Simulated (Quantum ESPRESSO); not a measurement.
**Mn2Sb: orders under uniaxial strain**

Aim: follow moments and order energies of Mn2Sb with uniaxial strain.

Method: PBEsol; plane waves with GBRV 1.5 PBEsol potentials, no spin-orbit coupling, in Quantum ESPRESSO 7.5.

### Step 1. The starting structure

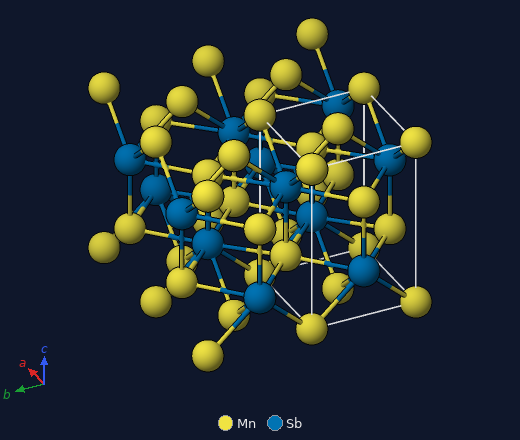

Start, viewed from a free direction; manganese yellow, antimony blue. 2×2×1 cells are drawn. Some periodic images of atoms are drawn too.

The cell comes from the Crystallography Open Database.

### Step 2. Factor along z 0.94, ferro ++++

Lengths along Cartesian z scale by the factor. Atoms keep their fractional places. Seeded atoms are those given a starting moment.

pw.in

```
&CONTROL
  calculation = 'scf'
  prefix = 'pwscf'
  outdir = './tmp'
  pseudo_dir = './pseudo'
  disk_io = 'nowf'
  tprnfor = .true.
  tstress = .true.
/
&SYSTEM
  ibrav = 0
  nat = 6
  ntyp = 2
  ecutwfc = 40
  ecutrho = 280
  nbnd = 64
  occupations = 'smearing'
  smearing = 'fd'
  degauss = 0.00734986
  nspin = 2
  starting_magnetization(1) = 0.2333
  starting_magnetization(2) = 0
/
&ELECTRONS
  conv_thr = 1.2d-08
  electron_maxstep = 150
  mixing_beta = 0.3
/
ATOMIC_SPECIES
Mn     54.9380 mn_pbesol_v1.5.uspp.F.UPF
Sb    121.7600 sb_pbesol_v1.4.uspp.F.UPF
CELL_PARAMETERS angstrom
   4.0780000000    0.0000000000    0.0000000000
   0.0000000000    4.0780000000    0.0000000000
   0.0000000000    0.0000000000    6.1635800000
ATOMIC_POSITIONS crystal
Mn      0.0000000000    0.0000000000    0.0000000000
Mn      0.5000000000    0.5000000000    0.0000000000
Mn      0.5000000000    0.0000000000    0.2897000000
Mn      0.0000000000    0.5000000000    0.7103000000
Sb      0.5000000000    0.0000000000    0.7207000000
Sb      0.0000000000    0.5000000000    0.2793000000
K_POINTS automatic
8 8 4 0 0 0
```

On the command line:

```bash
$ OMP_NUM_THREADS=1 mpirun -n 4 pw.x -nk 4 -in pw.in > pw.out
```

What it wrote:

```text
Program PWSCF v.7.5 starts

     Message from routine setup:
     using ibrav=0 with symmetry is DISCOURAGED, use correct ibrav instead

     K-points division:     npool     =       4
     Subspace diagonalization in iterative solution of the eigenvalue problem:

     bravais-lattice index     =            0
     lattice parameter (alat)  =       7.7063  a.u.
     unit-cell volume          =     691.7100 (a.u.)^3
     number of atoms/cell      =            6
     number of atomic types    =            2
     number of electrons       =        90.00
     number of Kohn-Sham states=           64
     kinetic-energy cutoff     =      40.0000  Ry
     charge density cutoff     =     280.0000  Ry
     scf convergence threshold =      1.2E-08
     mixing beta               =       0.3000
     number of iterations used =            8  plain     mixing
     Exchange-correlation= SLA  PW   PSX  PSC
                           (   1   4  10   8   0   0   0)

     celldm(1)=   7.706303  celldm(2)=   0.000000  celldm(3)=   0.000000
     celldm(4)=   0.000000  celldm(5)=   0.000000  celldm(6)=   0.000000

     crystal axes: (cart. coord. in units of alat)
               a(1) = (   1.000000   0.000000   0.000000 )
               a(2) = (   0.000000   1.000000   0.000000 )
               a(3) = (   0.000000   0.000000   1.511422 )

     reciprocal axes: (cart. coord. in units 2 pi/alat)
               b(1) = (  1.000000  0.000000  0.000000 )
               b(2) = (  0.000000  1.000000  0.000000 )
               b(3) = (  0.000000  0.000000  0.661628 )

     PseudoPot. # 1 for Mn read from file:
     mn_pbesol_v1.5.uspp.F.UPF
     Pseudo is Ultrasoft + core correction, Zval = 15.0

     PseudoPot. # 2 for Sb read from file:
     sb_pbesol_v1.4.uspp.F.UPF
     Pseudo is Ultrasoft + core correction, Zval = 15.0

     atomic species   valence    mass     pseudopotential
     Mn               15.00    54.93800     Mn( 1.00)
     Sb               15.00   121.76000     Sb( 1.00)

     Starting magnetic structure
     atomic species   magnetization
     Mn              0.233
     Sb              0.000

     16 Sym. Ops., with inversion, found ( 8 have fractional translation)

   Cartesian axes

     site n.     atom                  positions (alat units)
         1        Mn     tau(   1) = (   0.0000000   0.0000000   0.0000000  )
         2        Mn     tau(   2) = (   0.5000000   0.5000000   0.0000000  )
         3        Mn     tau(   3) = (   0.5000000   0.0000000   0.4378590  )
         4        Mn     tau(   4) = (   0.0000000   0.5000000   1.0735632  )
         5        Sb     tau(   5) = (   0.5000000   0.0000000   1.0892820  )
         6        Sb     tau(   6) = (   0.0000000   0.5000000   0.4221402  )

     number of k points=    45  Fermi-Dirac smearing, width (Ry)=  0.0073
                       cart. coord. in units 2pi/alat
        k(    1) = (   0.0000000   0.0000000   0.0000000), wk =   0.0039062
        k(    2) = (   0.0000000   0.0000000   0.1654071), wk =   0.0078125
        k(    3) = (   0.0000000   0.0000000  -0.3308142), wk =   0.0039062
        k(    4) = (   0.0000000   0.1250000   0.0000000), wk =   0.0156250
        k(    5) = (   0.0000000   0.1250000   0.1654071), wk =   0.0312500
        [... 40 further k-points ...]

     Dense  grid:    54751 G-vectors     FFT dimensions: (  48,  48,  64)

     Smooth grid:    23603 G-vectors     FFT dimensions: (  32,  32,  48)

     Check: negative core charge=   -0.000043
     Generating pointlists ...
     new r_m :   0.2687 (alat units)  2.0708 (a.u.) for type    1
     new r_m :   0.2687 (alat units)  2.0708 (a.u.) for type    2

     Initial potential from superposition of free atoms

     starting charge      85.9997, renormalised to      90.0000
     Starting wfcs are   70 randomized atomic wfcs

     Self-consistent Calculation

     iteration #  1     ecut=    40.00 Ry     beta= 0.30
     Davidson diagonalization with overlap
     ethr =  1.00E-02,  avg # of iterations =  4.1

     total energy              =   -1210.15150899 Ry
     estimated scf accuracy    <      13.34705322 Ry

     total magnetization       =     8.13 Bohr mag/cell
     absolute magnetization    =     8.37 Bohr mag/cell

     iteration #  2     ecut=    40.00 Ry     beta= 0.30
     Davidson diagonalization with overlap
     ethr =  1.00E-02,  avg # of iterations =  2.8

     total energy              =   -1209.94292026 Ry
     estimated scf accuracy    <      26.47849829 Ry

     total magnetization       =     8.55 Bohr mag/cell
     absolute magnetization    =     8.73 Bohr mag/cell

     [... further iterations left out ...]

     iteration # 16     ecut=    40.00 Ry     beta= 0.30
     Davidson diagonalization with overlap
     ethr =  9.70E-11,  avg # of iterations =  2.6

     total energy              =   -1213.43827425 Ry
     estimated scf accuracy    <       0.00000003 Ry

     total magnetization       =    11.23 Bohr mag/cell
     absolute magnetization    =    11.89 Bohr mag/cell

     iteration # 17     ecut=    40.00 Ry     beta= 0.30
     Davidson diagonalization with overlap
     ethr =  2.84E-11,  avg # of iterations =  2.2

     Magnetic moment per site  (integrated on atomic sphere of radius R)
     atom   1 (R=0.269)  charge= 13.6568  magn=  2.1996
     atom   2 (R=0.269)  charge= 13.6568  magn=  2.1996
     atom   3 (R=0.269)  charge= 13.5043  magn=  3.3526
     atom   4 (R=0.269)  charge= 13.5043  magn=  3.3526
     atom   5 (R=0.269)  charge= 12.1687  magn= -0.0829
     atom   6 (R=0.269)  charge= 12.1687  magn= -0.0829

     End of self-consistent calculation

     [... lines left out ...]
     the Fermi energy is    14.5771 ev

!    total energy              =   -1213.43827430 Ry
     estimated scf accuracy    <          6.1E-09 Ry
     smearing contrib. (-TS)   =      -0.01482938 Ry
     internal energy E=F+TS    =   -1213.42344491 Ry

     The total energy is F=E-TS. E is the sum of the following terms:
     one-electron contribution =    -593.62034808 Ry
     hartree contribution      =     344.92584541 Ry
     xc contribution           =    -192.83478023 Ry
     ewald contribution        =    -771.89416201 Ry

     total magnetization       =    11.23 Bohr mag/cell
     absolute magnetization    =    11.89 Bohr mag/cell

     convergence has been achieved in  17 iterations

     Forces acting on atoms (cartesian axes, Ry/au):

     atom    1 type  1   force =     0.00000000    0.00000000    0.00000000
     atom    2 type  1   force =     0.00000000    0.00000000    0.00000000
     atom    3 type  1   force =     0.00000000    0.00000000   -0.01549662
     atom    4 type  1   force =     0.00000000    0.00000000    0.01549662
     atom    5 type  2   force =     0.00000000    0.00000000    0.00839862
     atom    6 type  2   force =     0.00000000    0.00000000   -0.00839862

     Total force =     0.024927     Total SCF correction =     0.000207

     Computing stress (Cartesian axis) and pressure

          total   stress  (Ry/bohr**3)                   (kbar)     P=      -63.90
  -0.00062397   0.00000000   0.00000000          -91.79        0.00        0.00
   0.00000000  -0.00062397   0.00000000            0.00      -91.79        0.00
   0.00000000   0.00000000  -0.00005513            0.00        0.00       -8.11

=------------------------------------------------------------------------------=
   JOB DONE.
=------------------------------------------------------------------------------=
```

Run time: 95 s. Hardware: 4 MPI ranks of Intel Xeon Platinum 8488C (Sapphire Rapids), shared host; peak memory 0.74 GiB.

Spin moment in the atom's sphere by atom:

| atom | spin moment in the atom's sphere (μB) |
| --- | --- |
| Mn1 | 2.20 |
| Mn2 | 2.20 |
| Mn3 | 3.35 |
| Mn4 | 3.35 |
| Sb5 | -0.08 |
| Sb6 | -0.08 |

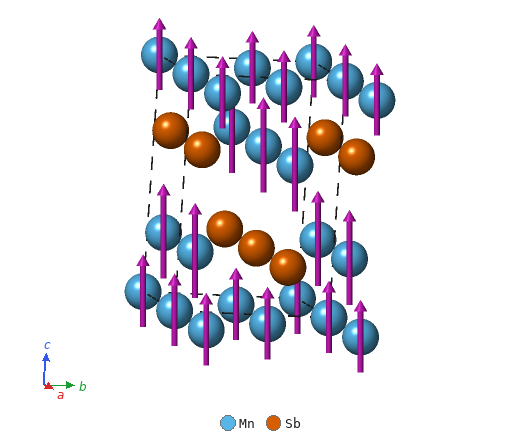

Spin moment in the atom's sphere as arrows, the longest 3.35 μB. Up and down stand for the sign. Arrows give size and sign along the axis of quantisation, drawn up and down the page. 2×1×1 cells are drawn. Some periodic images of atoms are drawn too.

Read from the output:

- smearing term TS: 0.2018 eV
- pressure: -6.390 GPa
- magnetization: 11.23 μB
- absolute magnetization: 11.89 μB
- final state: ferromagnetic

### Step 3. Factor along z 0.94, antiferro ++--

pw.in

```
&CONTROL
  calculation = 'scf'
  prefix = 'pwscf'
  outdir = './tmp'
  pseudo_dir = './pseudo'
  disk_io = 'nowf'
  tprnfor = .true.
  tstress = .true.
/
&SYSTEM
  ibrav = 0
  nat = 6
  ntyp = 3
  ecutwfc = 40
  ecutrho = 280
  nbnd = 57
  occupations = 'smearing'
  smearing = 'fd'
  degauss = 0.00734986
  nspin = 2
  starting_magnetization(1) = 0.2333
  starting_magnetization(2) = -0.2333
  starting_magnetization(3) = 0
/
&ELECTRONS
  conv_thr = 1.2d-08
  electron_maxstep = 150
  mixing_beta = 0.3
/
ATOMIC_SPECIES
Mn1    54.9380 mn_pbesol_v1.5.uspp.F.UPF
Mn2    54.9380 mn_pbesol_v1.5.uspp.F.UPF
Sb    121.7600 sb_pbesol_v1.4.uspp.F.UPF
CELL_PARAMETERS angstrom
   4.0780000000    0.0000000000    0.0000000000
   0.0000000000    4.0780000000    0.0000000000
   0.0000000000    0.0000000000    6.1635800000
ATOMIC_POSITIONS crystal
Mn1     0.0000000000    0.0000000000    0.0000000000
Mn1     0.5000000000    0.5000000000    0.0000000000
Mn2     0.5000000000    0.0000000000    0.2897000000
Mn2     0.0000000000    0.5000000000    0.7103000000
Sb      0.5000000000    0.0000000000    0.7207000000
Sb      0.0000000000    0.5000000000    0.2793000000
K_POINTS automatic
8 8 4 0 0 0
```

What it wrote:

```text
     [... lines left out ...]
Program PWSCF v.7.5 starts
     [... lines left out ...]
     number of atoms/cell      =            6
     [... lines left out ...]
     number of electrons       =        90.00
     number of Kohn-Sham states=           57
     kinetic-energy cutoff     =      40.0000  Ry
     charge density cutoff     =     280.0000  Ry
     scf convergence threshold =      1.2E-08
     [... lines left out ...]
     16 Sym. Ops., with inversion, found ( 8 have fractional translation)
     [... lines left out ...]
     number of k points=    45  Fermi-Dirac smearing, width (Ry)=  0.0073
     [... lines left out ...]
     iteration # 20     ecut=    40.00 Ry     beta= 0.30
     [... lines left out ...]
     Magnetic moment per site  (integrated on atomic sphere of radius R)
     atom   1 (R=0.270)  charge= 13.6794  magn=  2.3031
     atom   2 (R=0.270)  charge= 13.6794  magn=  2.3031
     atom   3 (R=0.269)  charge= 13.4712  magn= -3.5304
     atom   4 (R=0.269)  charge= 13.4712  magn= -3.5304
     atom   5 (R=0.269)  charge= 12.1889  magn= -0.0155
     atom   6 (R=0.269)  charge= 12.1889  magn= -0.0155
     [... lines left out ...]
     the Fermi energy is    14.6564 ev
!    total energy              =   -1213.46709186 Ry
     estimated scf accuracy    <          2.0E-09 Ry
     smearing contrib. (-TS)   =      -0.01237693 Ry
     [... lines left out ...]
     total magnetization       =    -2.73 Bohr mag/cell
     absolute magnetization    =    12.49 Bohr mag/cell
     convergence has been achieved in  20 iterations
     [... lines left out ...]
     Total force =     0.033963     Total SCF correction =     0.000284
     [... lines left out ...]
          total   stress  (Ry/bohr**3)                   (kbar)     P=      -53.20
     [... lines left out ...]
```

Elapsed: 1.7 min, on 4 MPI ranks; peak memory 0.69 GiB; 6.8 min of CPU time.

Spin moment in the atom's sphere by atom:

| atom | spin moment in the atom's sphere (μB) |
| --- | --- |
| Mn1 | 2.30 |
| Mn2 | 2.30 |
| Mn3 | -3.53 |
| Mn4 | -3.53 |
| Sb5 | -0.02 |
| Sb6 | -0.02 |

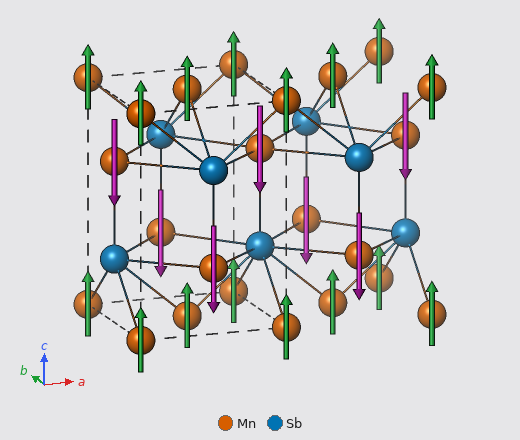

Spin moment in the atom's sphere as arrows, the longest 3.53 μB. Up and down stand for the sign. Arrows give size and sign along the axis of quantisation, drawn up and down the page. The two directions have two colours. 2×1×1 cells are drawn. Some periodic images of atoms are drawn too.

Read from the output:

| Property | Result |
| --- | --- |
| smearing term TS | 0.1684 eV |
| pressure | -5.320 GPa |
| magnetization | -2.73 μB |
| absolute magnetization | 12.49 μB |
| final state | ferrimagnetic |

### Step 4. Factor along z 0.94, no spin polarisation

pw.in

```
&CONTROL
  calculation = 'scf'
  prefix = 'pwscf'
  outdir = './tmp'
  pseudo_dir = './pseudo'
  disk_io = 'nowf'
  tprnfor = .true.
  tstress = .true.
/
&SYSTEM
  ibrav = 0
  nat = 6
  ntyp = 2
  ecutwfc = 40
  ecutrho = 280
  nbnd = 57
  occupations = 'smearing'
  smearing = 'fd'
  degauss = 0.00734986
/
&ELECTRONS
  conv_thr = 1.2d-08
  electron_maxstep = 150
  mixing_beta = 0.3
/
ATOMIC_SPECIES
Mn     54.9380 mn_pbesol_v1.5.uspp.F.UPF
Sb    121.7600 sb_pbesol_v1.4.uspp.F.UPF
CELL_PARAMETERS angstrom
   4.0780000000    0.0000000000    0.0000000000
   0.0000000000    4.0780000000    0.0000000000
   0.0000000000    0.0000000000    6.1635800000
ATOMIC_POSITIONS crystal
Mn      0.0000000000    0.0000000000    0.0000000000
Mn      0.5000000000    0.5000000000    0.0000000000
Mn      0.5000000000    0.0000000000    0.2897000000
Mn      0.0000000000    0.5000000000    0.7103000000
Sb      0.5000000000    0.0000000000    0.7207000000
Sb      0.0000000000    0.5000000000    0.2793000000
K_POINTS automatic
8 8 4 0 0 0
```

What it wrote:

```text
     [... lines left out ...]
Program PWSCF v.7.5 starts
     [... lines left out ...]
     number of atoms/cell      =            6
     [... lines left out ...]
     number of electrons       =        90.00
     number of Kohn-Sham states=           57
     kinetic-energy cutoff     =      40.0000  Ry
     charge density cutoff     =     280.0000  Ry
     scf convergence threshold =      1.2E-08
     [... lines left out ...]
     16 Sym. Ops., with inversion, found ( 8 have fractional translation)
     [... lines left out ...]
     number of k points=    45  Fermi-Dirac smearing, width (Ry)=  0.0073
     [... lines left out ...]
     iteration # 16     ecut=    40.00 Ry     beta= 0.30
     [... lines left out ...]
     the Fermi energy is    14.3071 ev
!    total energy              =   -1213.29968494 Ry
     estimated scf accuracy    <          3.0E-09 Ry
     smearing contrib. (-TS)   =      -0.03140091 Ry
     [... lines left out ...]
     convergence has been achieved in  16 iterations
     [... lines left out ...]
     Total force =     0.072769     Total SCF correction =     0.000210
     [... lines left out ...]
          total   stress  (Ry/bohr**3)                   (kbar)     P=     -211.84
     [... lines left out ...]
```

Run time: 41 s. Hardware: 4 MPI ranks; peak memory 0.54 GiB; 2.7 min of CPU time.

This step gave:

```yaml
smearing_term_ts: 0.4272 eV
pressure: -21.18 GPa
final_state: non-magnetic (no spin polarisation)
```

### Step 5. Factor along z 1.06, ferro ++++

pw.in, as its differences from that of step 4:

```diff
@@ -15,3 +15,3 @@
   ecutrho = 280
-  nbnd = 57
+  nbnd = 64
   occupations = 'smearing'
@@ -19,2 +19,5 @@
   degauss = 0.00734986
+  nspin = 2
+  starting_magnetization(1) = 0.2333
+  starting_magnetization(2) = 0
 /
@@ -31,3 +34,3 @@
    0.0000000000    4.0780000000    0.0000000000
-   0.0000000000    0.0000000000    6.1635800000
+   0.0000000000    0.0000000000    6.9504200000
 ATOMIC_POSITIONS crystal
```

What it wrote:

```text
     [... lines left out ...]
Program PWSCF v.7.5 starts
     [... lines left out ...]
     number of atoms/cell      =            6
     [... lines left out ...]
     number of electrons       =        90.00
     number of Kohn-Sham states=           64
     kinetic-energy cutoff     =      40.0000  Ry
     charge density cutoff     =     280.0000  Ry
     scf convergence threshold =      1.2E-08
     [... lines left out ...]
     16 Sym. Ops., with inversion, found ( 8 have fractional translation)
     [... lines left out ...]
     number of k points=    45  Fermi-Dirac smearing, width (Ry)=  0.0073
     [... lines left out ...]
     iteration # 17     ecut=    40.00 Ry     beta= 0.30
     [... lines left out ...]
     Magnetic moment per site  (integrated on atomic sphere of radius R)
     atom   1 (R=0.285)  charge= 13.8025  magn=  3.1474
     atom   2 (R=0.285)  charge= 13.8025  magn=  3.1474
     atom   3 (R=0.285)  charge= 13.6522  magn=  3.7545
     atom   4 (R=0.285)  charge= 13.6522  magn=  3.7545
     atom   5 (R=0.285)  charge= 12.5390  magn= -0.0937
     atom   6 (R=0.285)  charge= 12.5390  magn= -0.0937
     [... lines left out ...]
     the Fermi energy is    12.7019 ev
!    total energy              =   -1213.39782643 Ry
     estimated scf accuracy    <          6.0E-09 Ry
     smearing contrib. (-TS)   =      -0.01188040 Ry
     [... lines left out ...]
     total magnetization       =    13.93 Bohr mag/cell
     absolute magnetization    =    14.60 Bohr mag/cell
     convergence has been achieved in  17 iterations
     [... lines left out ...]
     Total force =     0.001545     Total SCF correction =     0.000187
     [... lines left out ...]
          total   stress  (Ry/bohr**3)                   (kbar)     P=      -98.74
     [... lines left out ...]
```

The job ended after 1.7 min (4 MPI ranks; peak memory 0.88 GiB; 6.8 min of CPU time).

Read from the output:

| Item | Value |
| --- | --- |
| smearing term TS | 0.1616 eV |
| pressure | -9.874 GPa |
| magnetization | 13.93 μB |
| absolute magnetization | 14.60 μB |
| final state | ferromagnetic |
| largest moment | 3.754 μB |

### Step 6. Trends

The runs not shown differ from these in the moved quantity alone.

Ferrimagnetic means that a moment over 0.15 μB on a transition or rare-earth metal, induced ones included, opposes the net moment. Final states:

| c axis | ferro ++++ | antiferro ++-- | no spin polarisation |
| --- | --- | --- | --- |
| 0.94 | ferromagnetic | ferrimagnetic | non-magnetic |
| 0.97 | ferromagnetic | ferrimagnetic | non-magnetic |
| 1 | ferromagnetic | ferrimagnetic | non-magnetic |
| 1.03 | ferromagnetic | ferrimagnetic | non-magnetic |
| 1.06 | ferromagnetic | ferrimagnetic | non-magnetic |

The largest site moment by c axis:

| c axis (factor) | ferro ++++ (μB) | antiferro ++-- (μB) |
| --- | --- | --- |
| 0.9400 | 3.35 | 3.53 |
| 0.9700 | 3.49 | 3.66 |
| 1.0000 | 3.61 | 3.75 |
| 1.0300 | 3.69 | 3.83 |
| 1.0600 | 3.75 | 3.90 |

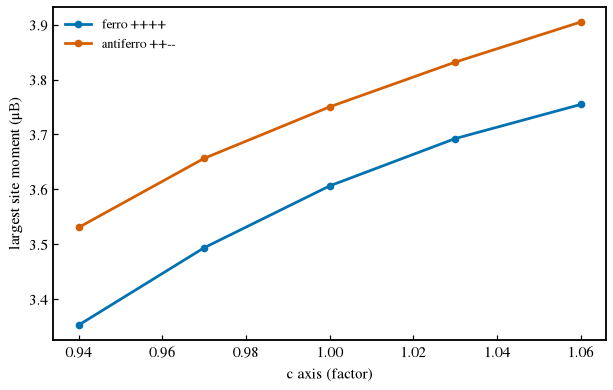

Largest site moment, plotted against c axis.

The energy less that of the parallel start by c axis; values in meV a seeded atom:

| c axis (factor) | antiferro ++-- | no spin polarisation |
| --- | --- | --- |
| 0.9400 | -98.0 | 471 |
| 0.9700 | -101 | 563 |
| 1.0000 | -98.7 | 661 |
| 1.0300 | -92.7 | 760 |
| 1.0600 | -85.3 | 859 |

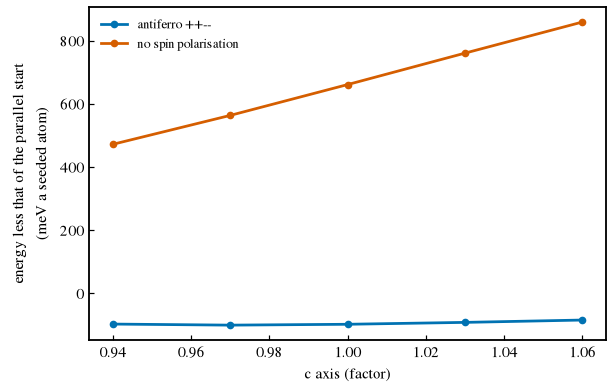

Energy less that of the parallel start, plotted against c axis.

Energy over the lowest against c axis; values in meV an atom:

| c axis (factor) | ferro ++++ | antiferro ++-- | no spin polarisation |
| --- | --- | --- | --- |
| 0.9400 | 65.3 | 0 | 380 |
| 0.9700 | 74.5 | 6.88 | 450 |
| 1.0000 | 93.8 | 28.1 | 534 |
| 1.0300 | 122 | 60.1 | 629 |
| 1.0600 | 157 | 100 | 730 |

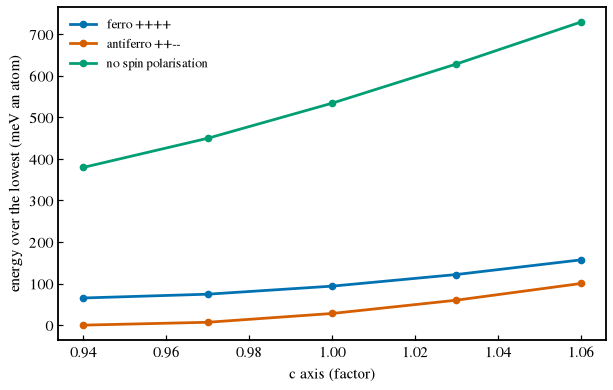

Energy over the lowest, plotted against c axis.

### Step 7. Outcome

```
moment, parallel start       : 3.35 to 3.75 μB
states met from these starts : ferrimagnetic and ferromagnetic
```

In words: The moment of the parallel start goes from 3.35 μB at 0.94 to 3.75 μB at 1.06. The net moment of the cell goes from 11.2 to 13.9 μB. The radius of the spheres follows the nearest distance, so part of the change of the site moments is the spheres'. The largest moment of the start antiferro ++-- lies between 3.53 and 3.90 μB. The start antiferro ++-- lies under the parallel one at every finished point, by 85.3 to 101 meV a seeded atom. Energies are free energies at an electronic temperature of 1160 K, which lowers moments and differences where the moments are itinerant.

[Logs and program files are shortened in this print: banners, set-up blocks, solver, clock and traceback lines can be left out without a mark of their own.]

[Logs are printed without paths, hosts, clocks, repeated set-up lines and the standing remarks that a program may print on its own settings, such as how far it seeks lower states.]

[Hosts, paths, dates, database ids (printed as entryN), source tags and the programs' standing remarks are cut or masked in the printed files.]

[Where a cell is said to come from a database of computed structures, the database is the Materials Project.]
